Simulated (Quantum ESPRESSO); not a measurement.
# Mo: Eliashberg function

Mo in the cubic space group Im3̄m; a = 3.161 Å. Computed with PBE in Quantum ESPRESSO: phonons by linear response on 4 × 4 × 4 wavevectors, at the computed lattice constants.

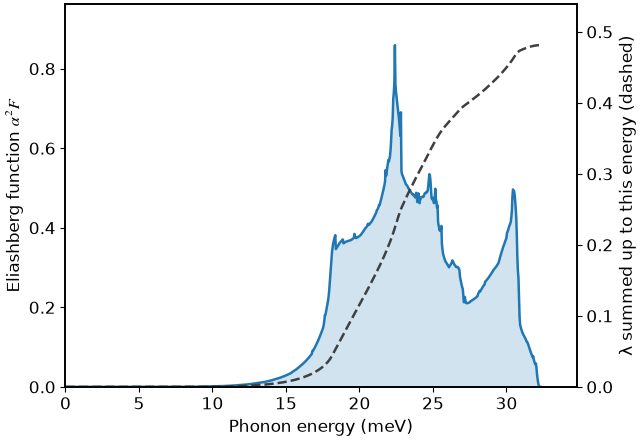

α²F counts the phonons at each energy, weighted by how strongly they scatter electrons at the Fermi level; λ is twice the integral of α²F(ω)/ω. The dashed line ends at λ = 0.48. Half of it comes from phonons under 22.7 meV. The logarithmic mean of the phonon energies, weighted by the coupling, is 22.7 meV. With μ* = 0.1 for the Coulomb repulsion the Allen–Dynes formula turns these numbers into a superconducting transition near 3 K, an estimate that depends strongly on λ and μ*. The measured transition lies at 0.92 K.

Measured cost of this study's runs, whether or not they are used above (PBE, Mo, 1 atom, k-mesh 16×16×16, cutoff 80 Ry, q-mesh 4×4×4), on shared hosts:

| program | run | hardware | wall time |
| --- | --- | --- | --- |
| Quantum ESPRESSO's ph.x | phonons by linear response | 4 MPI ranks of Arm Neoverse V1 | 59 min |
| Quantum ESPRESSO's matdyn.x | phonon density of states, Eliashberg function | 1 thread of Arm Neoverse V1 | 46 s |

Each time is that of one step. Some steps read the files of earlier runs, which need not all be listed here.

[This study's Quantum ESPRESSO runs used version 7.5.]
